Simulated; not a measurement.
**Energy of CoPtO$_{2}$ along an even scaling of the cell**

System: CoPtO$_{2}$ (R-3m, 4 atoms in the cell).
Method: Kohn-Sham DFT of a periodic cell, PBE, built-in PAW, spin-polarised.

The 5 runs differ only in the geometry, by an even scaling of the cell at fixed fractional positions. The structure derives from a Materials Project entry.

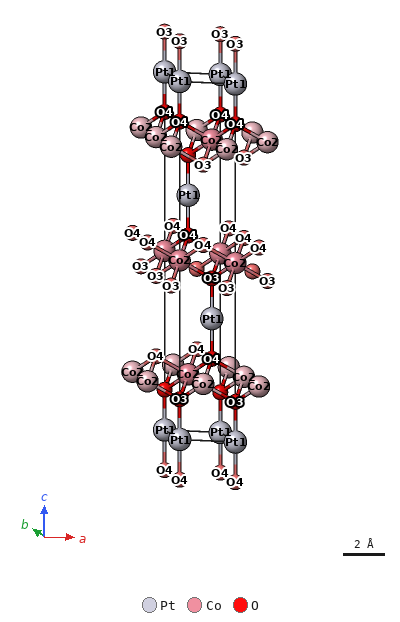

Figure 1. The structure of run 3 (ball-and-stick view of the cell 3 times as large as that of the calculation, set on its symmetry axes, seen slightly off an axis; neighbours outside the cell are drawn fainter; atoms are numbered from 1 in the order of the input).

### Input of run 3
```yaml
crystal:
  lattice:
    - [1.4122699173, 0.8153744169, 5.9393891094]
    - [-1.4122699173, 0.8153744169, 5.9393891094]
    - [0.0, -1.6307488338, 5.9393891094]
  atoms:
    - { symbol: Pt, position: [0.0, 0.0, 0.0] }
    - { symbol: Co, position: [0.5, 0.5, 0.5], spin: 2.0 }
    - { symbol: O, position: [0.11224403, 0.11224403, 0.11224403] }
    - { symbol: O, position: [0.88775597, 0.88775597, 0.88775597] }
hamiltonian:
  xc: pbe
  pseudopotentials: { kind: paw }
magnetization:
  spin_polarized: true
kpoints:
  mp_grid: { grid: [11, 11, 11] }
scf:
  occupations: { method: fermi_dirac, width: 0.05 }
output:
  forces: true
  stress: true
  eigenvalues: true
```

Command:
```bash
dft run input.yaml --threads 2 --pin off --max-ram 5120MiB --backend cpu --events-out ev --progress --plain --runs-dir out
```

Run 2 differs from it as follows:
```diff
-    - [1.4122699173, 0.8153744169, 5.9393891094]
-    - [-1.4122699173, 0.8153744169, 5.9393891094]
-    - [0.0, -1.6307488338, 5.9393891094]
+    - [1.4027913101, 0.8099019405, 5.8995262364]
+    - [-1.4027913101, 0.8099019405, 5.8995262364]
+    - [0.0, -1.619803881, 5.8995262364]
```

### Results, with one run withheld

```csv
run,volume per atom (Å³),"free energy per atom, from the lowest run given (meV)",pressure (GPa)
1,9.849,34.49,18.15
2,10.054,?,?
3,10.259,4.26,5.93
4,10.464,0.00,0.81
5,10.875,9.43,−7.82
```

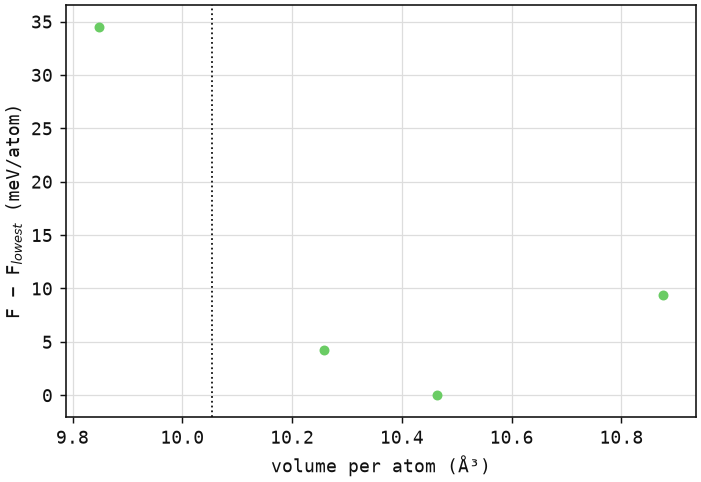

Figure 2. Free energy per atom of the runs given; the dotted line marks run 2.

What should run 2 give?

A quadratic polynomial in V^(−2/3) (the Birch–Murnaghan form), fitted to the 4 runs given, misses them by at most 0.06 meV per atom. With x = V^(−2/3) − 0.21055 Å⁻², it reads F = 1.5476 + 1688.5 x + 4.1699e+05 x² (meV per atom). At run 2 it gives 15.59 meV per atom, and the run itself gives 15.47. The slope of the fit gives a pressure −dF/dV of 11.69 GPa there, and the run prints 11.69 GPa. The fit has its minimum at 10.502 Å³ per atom, where V d²F/dV² gives 246 GPa. Cell shape and fractional positions are held, so this is the stiffness under even scaling; the relaxed bulk modulus wasn't computed.

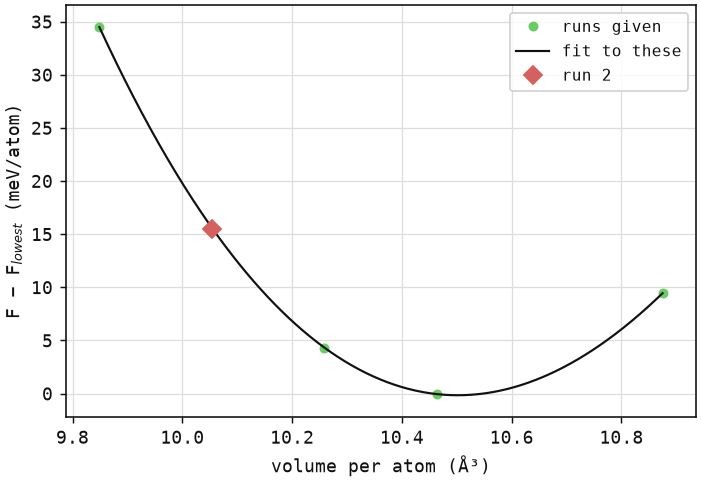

Figure 3. The fit and the withheld run.

### Output, shortened to warnings, some set-up lines, iterations and results (run 2)
```
WARN: the starting moments were not kept: the SCF closed with an absolute magnetisation of 1.2e-6 μB, where they sum to 2 μB in size (1 site). That is at most 0.1 of that sum. Measured as dr2_m measures the in/out step, that magnetisation stands 1.0e-12 eV from none, at or under the dr2_threshold of 1.0e-7 eV: it is no larger than a step whose dr2_m would equal this threshold. The system may hold …
Basis set: ecut = 420 eV, 793 PW (Γ), FFT grids on a1−a3, a2−a3, a3, exchange–correlation on 40×40×90 points (8 copies of the dense FFT grid, shifted against one another)
Symmetry: 12 space group operations
k-points: 146 of 1331
Initial density: superposition of atomic densities (chi_scale 0.1, normalization cell, long waves kept (reshape's long-wave potential 0.27 eV rms))
[...]
SCF iter   1: F=—  HF=-18780.893482 eV  |F-HF|=—  |Δ(HF+E_count)|=         —  Δρ=1.90e-1 (↑1.05e-1 ↓1.90e-1)  dr2=5.17e0  dr2_m=6.80e0  M=0.007 μB ∫|m|=0.213 μB  β_m=0.30  …
SCF iter   2: F=—  HF=-18782.650768 eV  |F-HF|=—  |Δ(HF+E_count)|=    1.76e0  Δρ=1.31e-1 (↑1.31e-1 ↓6.80e-2)  dr2=2.57e0  dr2_m=3.08e0  M=0.087 μB ∫|m|=0.233 μB  β_m=0.37  …
SCF iter   3: F=—  HF=-18781.971561 eV  |F-HF|=—  |Δ(HF+E_count)|=   6.79e-1  Δρ=7.62e-2 (↑6.49e-2 ↓7.62e-2)  dr2=4.24e-1  dr2_m=1.62e0  M=0.006 μB ∫|m|=0.130 μB  β_m=0.62  …
SCF iter   4: F=—  HF=-18782.424551 eV  |F-HF|=—  |Δ(HF+E_count)|=   4.53e-1  Δρ=8.90e-3 (↑8.90e-3 ↓5.12e-3)  dr2=2.36e-1  dr2_m=2.51e-3  M=-0.001 μB ∫|m|=0.021 μB  β_m=0.62  …
SCF iter   5: F=—  HF=-18782.404057 eV  |F-HF|=—  |Δ(HF+E_count)|=   2.05e-2  Δρ=5.32e-3 (↑5.24e-3 ↓5.32e-3)  dr2=4.68e-2  dr2_m=1.04e-4  M=-0.000 μB ∫|m|=0.009 μB  β_m=0.81  …
SCF iter   6: F=—  HF=-18782.401242 eV  |F-HF|=—  |Δ(HF+E_count)|=   2.81e-3  Δρ=2.74e-3 (↑2.74e-3 ↓1.40e-3)  dr2=3.94e-3  dr2_m=5.86e-4  M=0.000 μB ∫|m|=0.001 μB  β_m=0.81  …
SCF iter   7: F=—  HF=-18782.401103 eV  |F-HF|=—  |Δ(HF+E_count)|=   1.39e-4  Δρ=1.41e-3 (↑1.37e-3 ↓1.41e-3)  dr2=3.65e-3  dr2_m=9.61e-7  M=-0.000 μB ∫|m|=0.001 μB  β_m=0.90  …
SCF iter   8: F=—  HF=-18782.401015 eV  |F-HF|=—  |Δ(HF+E_count)|=   8.80e-5  Δρ=1.15e-3 (↑8.34e-4 ↓1.15e-3)  dr2=1.29e-3  dr2_m=1.05e-5  M=0.000 μB ∫|m|=0.001 μB  β_m=0.95  …
SCF iter   9: F=—  HF=-18782.400949 eV  |F-HF|=—  |Δ(HF+E_count)|=   6.63e-5  Δρ=2.79e-4 (↑2.79e-4 ↓1.35e-4)  dr2=4.43e-5  dr2_m=3.12e-6  M=0.000 μB ∫|m|=0.000 μB  β_m=0.98  …
SCF iter  10: F=—  HF=-18782.401044 eV  |F-HF|=—  |Δ(HF+E_count)|=   9.52e-5  Δρ=1.11e-4 (↑1.11e-4 ↓6.51e-5)  dr2=8.29e-6  dr2_m=2.44e-7  M=0.000 μB ∫|m|=0.000 μB  β_m=0.99  …
SCF iter  11: F=—  HF=-18782.401043 eV  |F-HF|=—  |Δ(HF+E_count)|=   7.59e-7  Δρ=1.09e-5 (↑9.99e-6 ↓1.09e-5)  dr2=1.62e-7  dr2_m=2.40e-10  M=0.000 μB ∫|m|=0.000 μB  β_m=0.99  …
SCF iter  12: F=—  HF=-18782.401043 eV  |F-HF|=—  |Δ(HF+E_count)|=   9.09e-9  Δρ=2.08e-6 (↑2.08e-6 ↓2.01e-6)  dr2=6.08e-9  dr2_m=1.16e-11  M=0.000 μB ∫|m|=0.000 μB  β_m=1.00  …
SCF iter  13: F=-18782.401043 eV  HF=-18782.401043 eV  |F-HF|=2.62e-9  |Δ(HF+E_count)|=   1.66e-9  Δρ=1.57e-6 (↑1.45e-6 ↓1.57e-6)  dr2=4.13e-9  dr2_m=1.64e-12  M=0.000 μB …
SCF 1 converged in 13 iterations: F = -18782.401043 eV  dr2 = 4.13e-9
WARN: the starting moments were not kept: the SCF closed with an absolute magnetisation of 1.2e-6 μB, where they sum to 2 μB in size (1 site). That is at most 0.1 of that sum. Measured as dr2_m measures the in/out step, that magnetisation stands 1.0e-12 eV from none, at or under the dr2_threshold …
SCF converged after 13 iterations
Magnetization: 0.0000 μB (23.5000 up, 23.5000 down)
Absolute magnetization: 0.0000 μB (∫|ρ↑−ρ↓|, with the PAW one-centre terms)
Spin contamination: 0.0000 ħ² per cell (⟨S²⟩ above its minimum at these occupations)
Per-site moments (μB) at R_I (Å): [(-1.1386433826400443e-7, 0.8194559173320325), (4.927524564508356e-7, 0.7773764966994671), (-2.1662723378480376e-7, 0.7773764966994671), (-2.1662723370436483e-7, 0.7773764966994671)]
Free energy (F): -18782.401043 eV
Harris-Foulkes:  -18782.401043 eV  (|F-HF|=2.62e-9)
Internal energy: -18782.398061 eV  (E = F + TS)
E sigma→0 (E₀):  -18782.399552 eV
Entropy (-TS):   -0.002983 eV (-0.746 meV/atom)
Fermi energy:    17.158790 eV
--- Per-component energies (eV) ---
  E_band       = -454.696775
  E_kinetic    = 1441.144753
  E_local      = -5630.582591  (includes V_loc(G=0)·N_el)
  E_nonlocal   = 752.349599
  E_hartree    = 2261.037362
  E_xc         = -567.275180
  E_vxc        = -695.142255  (∫ρ·V_xc dr)
[...]
```

The program warns: some starting moments were not kept. Spin–orbit coupling is left out, which matters for Pt.
